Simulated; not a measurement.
# CH₄AlNS: single points with varied inputs, part 2 of 2

Gaussian basis; the settings change from run to run. The steps go on from the part before.

## 7. r2SCAN/6-31++G**

Set apart from the defaults: finite nuclei, D3(BJ) with three-body dispersion.

in.yaml reads:

```yaml
crystal:
  periodic: [false, false, false]
  atoms:
    - {symbol: N, position_ang: [-0.412123, 1.551320, -0.290959]}
    - {symbol: C, position_ang: [-0.275004, 0.279356, -0.011223]}
    - {symbol: Al, position_ang: [0.703781, -1.420486, 0.177623]}
    - {symbol: S, position_ang: [-1.512021, -0.729355, 0.528970]}
    - {symbol: H, position_ang: [0.375957, 2.090319, -0.609221]}
    - {symbol: H, position_ang: [-1.299894, 2.028892, -0.197866]}
    - {symbol: H, position_ang: [1.567734, -1.600397, 1.494076]}
    - {symbol: H, position_ang: [0.943869, -2.256650, -1.147100]}
basis:
  gaussian: {orbitals: "6-31++G**", nuclear_model: gaussian}
hamiltonian: {xc: {name: r2SCAN}, dispersion: d3bjatm}
output: {forces: true}
```

On the command line:

```bash
> dft run in.yaml --threads 2 --pin off --events-out ev --progress --plain --max-ram 4352MiB
```

The log of the run, shortened:

```text
Functional definition: r2SCAN
  name "r2SCAN"
  cite "Furness, Kaplan, Ning, Perdew & Sun, J. Phys. Chem. Lett. 11, 8208 (2020) doi:10.1021/acs.jpclett.0c02405"
  cite "Furness, Kaplan, Ning, Perdew & Sun, J. Phys. Chem. Lett. 11, 9248 (2020) doi:10.1021/acs.jpclett.0c03077"
  parent r2scan
[...]
1110 factors; their error is unknown
[...]
mean field -20020.95549667 eV, -735.7565438115 hartree, gradient 1.7e-5 eV, S^2 0.000000; 0 other end points of the search recorded, 0 dependent functions left out
[...]
reference -20020.95552914 eV, -735.7565450049 hartree; 23, 23 occupied and 85, 85 virtual orbitals, 1110 factors
Total energy: -20021.00366925 eV, -735.7583141211 hartree
Atom 0 at    -0.412123     1.551320    -0.290959 Å, force    -0.093164     0.448910    -0.088614 eV/Å
Atom 1 at    -0.275004     0.279356    -0.011223 Å, force     0.479317    -0.337748    -0.030493 eV/Å
Atom 2 at     0.703781    -1.420486     0.177623 Å, force     0.167481    -0.061484    -0.023802 eV/Å
Atom 3 at    -1.512021    -0.729355     0.528970 Å, force    -0.518337    -0.250694     0.184976 eV/Å
Atom 4 at     0.375957     2.090319    -0.609221 Å, force     0.139103     0.093755    -0.055886 eV/Å
Atom 5 at    -1.299894     2.028892    -0.197866 Å, force    -0.176130     0.138292     0.006911 eV/Å
Atom 6 at     1.567734    -1.600397     1.494076 Å, force     0.009762    -0.007071     0.041997 eV/Å
Atom 7 at     0.943869    -2.256650    -1.147100 Å, force    -0.008031    -0.023959    -0.035089 eV/Å
Dipole moment:    -0.050885     0.896588    -0.208598 e Å
```

Wall time 4.4 s (2 threads of Arm Neoverse V1, shared host).

Largest force 0.605 eV/Å, dipole 4.43 D.

## 8. wPBEh/aug-cc-pVTZ

Set apart from the defaults: multiplicity 3, atoms shaken by 0.08 Å.

in.yaml reads:

```yaml
crystal:
  periodic: [false, false, false]
  atoms:
    - {symbol: N, position_ang: [-0.410477, 1.574105, -0.363128]}
    - {symbol: C, position_ang: [-0.302332, 0.201425, 0.015133]}
    - {symbol: Al, position_ang: [0.628747, -1.417192, 0.000974]}
    - {symbol: S, position_ang: [-1.396098, -0.732022, 0.588041]}
    - {symbol: H, position_ang: [0.369105, 2.022704, -0.537770]}
    - {symbol: H, position_ang: [-1.421292, 2.043659, -0.291351]}
    - {symbol: H, position_ang: [1.419449, -1.519197, 1.581075]}
    - {symbol: H, position_ang: [0.970116, -2.291264, -1.206971]}
basis:
  gaussian: {orbitals: aug-cc-pVTZ}
magnetization: {spin_polarized: true, initial_magnetization: 2}
hamiltonian: {xc: {name: wPBEh}}
output: {forces: true}
```

Same command.

The log of the run, shortened:

```text
Functional definition: wPBEh
  name "wPBEh"
  cite "Heyd, Scuseria & Ernzerhof, J. Chem. Phys. 118, 8207 (2003) doi:10.1063/1.1564060"
  cite "Krukau, Vydrov, Izmaylov & Scuseria, J. Chem. Phys. 125, 224106 (2006) doi:10.1063/1.2404663"
  cite "Heyd & Scuseria, J. Chem. Phys. 120, 7274 (2004) doi:10.1063/1.1668634"
  cite "Ernzerhof & Perdew, J. Chem. Phys. 109, 3313 (1998) doi:10.1063/1.476928"
  cite "Perdew, Burke & Ernzerhof, Phys. Rev. Lett. 77, 3865 (1996) doi:10.1103/PhysRevLett.77.3865"
  parent pbe
[...]
1373 factors; their error is unknown
133 factors; integrals over basis functions are off by at most 3.7e-6 eV
[...]
mean field -20012.94092122 eV, -735.4620135961 hartree, gradient 3.2e-5 eV, S^2 2.010676; 3 other end points of the search recorded, 0 dependent functions left out
[...]
reference -20012.94099512 eV, -735.4620163120 hartree; 24, 22 occupied and 260, 262 virtual orbitals, 1373 factors
Total energy: -20012.94099512 eV, -735.4620163120 hartree
Atom 0 at    -0.410477     1.574105    -0.363128 Å, force    -6.855000    -3.445187     1.540579 eV/Å
Atom 1 at    -0.302332     0.201425     0.015133 Å, force     1.004670     7.310492    -2.350840 eV/Å
Atom 2 at     0.628747    -1.417192     0.000974 Å, force     2.961834    -1.990161     2.179529 eV/Å
Atom 3 at    -1.396098    -0.732022     0.588041 Å, force    -4.680492    -3.154869     2.294531 eV/Å
Atom 4 at     0.369105     2.022704    -0.537770 Å, force     4.192601     3.201478    -0.943686 eV/Å
Atom 5 at    -1.421292     2.043659    -0.291351 Å, force     3.692550    -1.441454    -0.439131 eV/Å
Atom 6 at     1.419449    -1.519197     1.581075 Å, force    -0.436830    -0.149477    -1.602637 eV/Å
Atom 7 at     0.970116    -2.291264    -1.206971 Å, force     0.120667    -0.330823    -0.678344 eV/Å
Dipole moment:    -0.162499     0.530097    -0.276084 e Å
```

Wall time 34 s (2 threads of Arm Neoverse V1, shared host); peak memory 1.1 GiB.

Largest force 7.825 eV/Å, dipole 2.98 D, ⟨S²⟩ 2.011.

## 9. RPBE/aug-cc-pVDZ

Set apart from the defaults: D3(BJ) dispersion, high accuracy.

in.yaml reads:

```yaml
crystal:
  periodic: [false, false, false]
  atoms:
    - {symbol: N, position_ang: [-0.412123, 1.551320, -0.290959]}
    - {symbol: C, position_ang: [-0.275004, 0.279356, -0.011223]}
    - {symbol: Al, position_ang: [0.703781, -1.420486, 0.177623]}
    - {symbol: S, position_ang: [-1.512021, -0.729355, 0.528970]}
    - {symbol: H, position_ang: [0.375957, 2.090319, -0.609221]}
    - {symbol: H, position_ang: [-1.299894, 2.028892, -0.197866]}
    - {symbol: H, position_ang: [1.567734, -1.600397, 1.494076]}
    - {symbol: H, position_ang: [0.943869, -2.256650, -1.147100]}
basis:
  gaussian: {orbitals: aug-cc-pVDZ}
hamiltonian: {xc: {name: RPBE}, dispersion: d3bj}
accuracy: high
```

Same command.

The log of the run:

```text
Functional definition: RPBE
  name "RPBE"
  cite "Hammer, Hansen & Nørskov, Phys. Rev. B 59, 7413 (1999) doi:10.1103/PhysRevB.59.7413"
  cite "Perdew, Burke & Ernzerhof, Phys. Rev. Lett. 77, 3865 (1996) doi:10.1103/PhysRevLett.77.3865"
  parameter kappa = 0.804
  parameter beta = 0.06672455060314922
  exchange = rpbe_x(kappa = kappa, mu = beta*pi^2/3)
  correlation = pbe_c(beta = beta)
2709 factors; integrals over basis functions are off by at most 3.9e-9 eV
mean field evaluation 1: about -20008.5907 eV, gradient 7.9e1 eV
mean field evaluation 2: about -19888.5966 eV, gradient 1.8e2 eV
mean field evaluation 4: about -20022.6433 eV, gradient 1.5e1 eV
mean field evaluation 8: about -20023.5637 eV, gradient 2.4e-1 eV
mean field evaluation 16: about -20023.5613 eV, gradient 2.9e-5 eV
mean field -20023.56125528 eV, -735.8523036742 hartree, gradient 1.1e-8 eV, S^2 0.000000; 0 other end points of the search recorded, 0 dependent functions left out
reference -20023.56126666 eV, -735.8523040923 hartree; 23, 23 occupied and 113, 113 virtual orbitals, 2709 factors
Total energy: -20024.75469941 eV, -735.8961619369 hartree
```

Wall time 9 s (2 threads of Arm Neoverse V1, shared host); peak memory 0.47 GiB.

## 10. r2SCAN50/def2-TZVP

This run has charge +1, multiplicity 2, a grid of angular degree 23, D3(BJ) with three-body dispersion.

in.yaml, as its differences from that of step 9:

```diff
@@ -12,4 +12,6 @@
 basis:
-  gaussian: {orbitals: aug-cc-pVDZ}
-hamiltonian: {xc: {name: RPBE}, dispersion: d3bj}
-accuracy: high
+  gaussian: {orbitals: def2-TZVP, final_grid: {core_spheres: 8, valence_spheres: 7, degree: 23}}
+total_charge: 1
+magnetization: {spin_polarized: true, initial_magnetization: 1}
+hamiltonian: {xc: {name: r2SCAN50}, dispersion: d3bjatm}
+output: {forces: true}
```

Launched as before.

The log of the run, shortened:

```text
Functional definition: r2SCAN50
  name "r2SCAN50"
  cite "Bursch, Neugebauer, Ehlert & Grimme, J. Chem. Phys. 156, 134105 (2022) doi:10.1063/5.0086040"
  cite "Furness, Kaplan, Ning, Perdew & Sun, J. Phys. Chem. Lett. 11, 8208 (2020) doi:10.1021/acs.jpclett.0c02405"
  cite "Furness, Kaplan, Ning, Perdew & Sun, J. Phys. Chem. Lett. 11, 9248 (2020) doi:10.1021/acs.jpclett.0c03077"
  parent r2scan
[...]
1152 factors; their error is unknown
[...]
mean field -20012.69307522 eV, -735.4529054238 hartree, gradient 1.4e-5 eV, S^2 0.766916; 4 other end points of the search recorded, 0 dependent functions left out
[...]
reference -20012.69308439 eV, -735.4529057609 hartree; 23, 22 occupied and 137, 138 virtual orbitals, 1152 factors
Total energy: -20012.75819032 eV, -735.4552983597 hartree
Atom 0 at    -0.412123     1.551320    -0.290959 Å, force     1.137300    -1.562168     0.119211 eV/Å
Atom 1 at    -0.275004     0.279356    -0.011223 Å, force    -4.374045     2.467669     0.426021 eV/Å
Atom 2 at     0.703781    -1.420486     0.177623 Å, force     2.844593    -2.463849    -0.056969 eV/Å
Atom 3 at    -1.512021    -0.729355     0.528970 Å, force     0.919937     1.091118    -0.496053 eV/Å
Atom 4 at     0.375957     2.090319    -0.609221 Å, force    -0.118843    -0.018072     0.029462 eV/Å
Atom 5 at    -1.299894     2.028892    -0.197866 Å, force     0.352996    -0.228561    -0.024120 eV/Å
Atom 6 at     1.567734    -1.600397     1.494076 Å, force    -0.440005     0.294439    -0.262707 eV/Å
Atom 7 at     0.943869    -2.256650    -1.147100 Å, force    -0.321932     0.419425     0.265155 eV/Å
Dipole moment:    -0.201709     0.886883    -0.170060 e Å
```

It took 24 s on 2 threads of Arm Neoverse V1, shared host; peak memory 0.61 GiB.

Largest force 5.040 eV/Å, ⟨S²⟩ 0.767.

## 11. All runs side by side

| level | charge | multiplicity | geometry | functions | energy (eV) | time |
| --- | --- | --- | --- | --- | --- | --- |
| B3LYP5/ANO-RCC-VTZP | 0 | 1 | relaxed | 184 | -20065.911 | 12 s |
| B2GP-PLYP/x2c-TZVPPall | 0 | 1 | shaken | 202 | -20053.120 | 63 s |
| r2SCAN50/6-31++G** | 0 | 1 | relaxed | 108 | -20019.836 | 8.5 s |
| wB97/6-31G | 0 | 1 | shaken | 52 | -20019.837 | 2.9 s |
| PBE0-DH/ANO-RCC-VTZP | -1 | 2 | shaken | 184 | -20055.880 | 36 s |
| r2SCAN/6-31++G** | 0 | 1 | relaxed | 108 | -20021.004 | 4.4 s |
| wPBEh/aug-cc-pVTZ | 0 | 3 | shaken | 284 | -20012.941 | 34 s |
| RPBE/aug-cc-pVDZ | 0 | 1 | relaxed | 136 | -20024.755 | 9 s |
| r2SCAN50/def2-TZVP | 1 | 2 | relaxed | 160 | -20012.758 | 24 s |

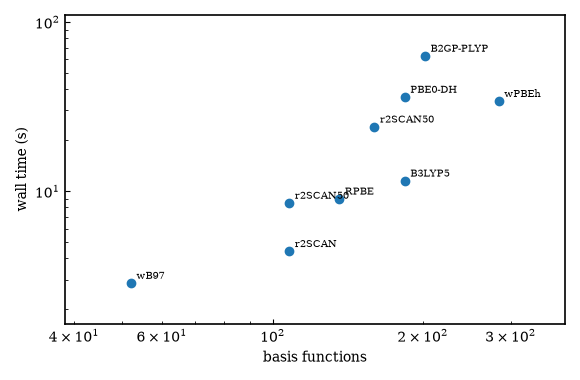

Wall time against the number of basis functions (shared host).

## 12. Outcome

The summary covers parts 1 to 2.

| quantity | value |
| --- | --- |
| runs | 9 |
| quickest | wB97/6-31G, 2.9 s |
| slowest | B2GP-PLYP/x2c-TZVPPall, 63 s |
| spread of total energies, same state and geometry | 46.1 eV |
| dipole, same state and geometry | 4.27 to 4.43 D |

Run time spans a factor of 22, from wB97/6-31G to B2GP-PLYP/x2c-TZVPPall. The jobs differ in tasks and options as well as level. The totals spread over 46 eV; they can't be compared across methods or bases. Some of these runs are scalar-relativistic and others not, which shifts the totals of all-electron atoms past neon by eV; core potentials, where a basis has them, take the core out of the total altogether. At the PBE0-D4/def2-TZVP geometry and in the same state, runs without warnings or point charges leave forces up to 0.60 eV/Å (r2SCAN/6-31++G**), against 9.0 eV/Å where the atoms were moved.
